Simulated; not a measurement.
# Photoemission and inverse photoemission of 1T-SnBr₂ bilayer

1T-SnBr₂ bilayer, a = 4.330 Å in the plane. A PBEsol calculation by the program (a plane-wave cutoff of 420 eV and 6 × 6 × 1 k-points). Each shell's density of states is weighted with its atomic cross section and its angular factor (linearly polarised light, analyser at 0°) and broadened (Gaussian of 0.45 eV, Lorentzian of 0.1 eV growing by 0.05 eV per eV of depth). Atoms further below the surface count less. The inverse spectrum is the broadened density of empty states without matrix elements.

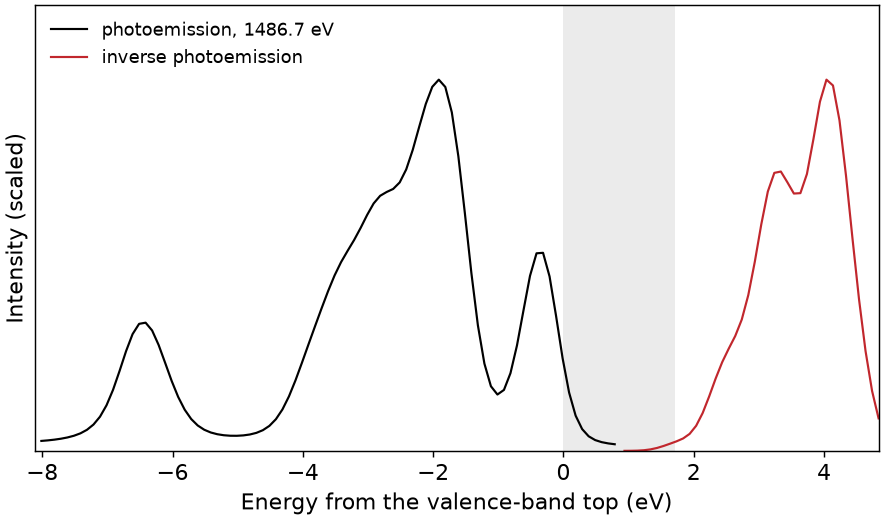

The levels leave a gap of 1.7 eV (shaded). Read at a tenth of each curve's maximum in the plot, the two spectra stand 2.0 eV apart: broadening carries the photoemission edge 0.2 eV into the gap and the inverse spectrum sets in 0.4 eV above the lowest empty state, since few states lie there. By the density of states the highest filled states are mostly Br 4p (72 %) with Sn 5s (26 %); the lowest empty ones are mostly Sn 5p (74 %) with Br 4p (16 %).

PBEsol as a rule gives too small a gap. The run has no spin–orbit coupling, which matters for Br and Sn.

The run (SCF, states at listed k-points, fields at the nuclei and DOS, PBEsol, SnBr2, 6 atoms, k-mesh 6×6×1, cutoff 420 eV) took 24 s on 2 threads of Arm Neoverse V1, shared host.
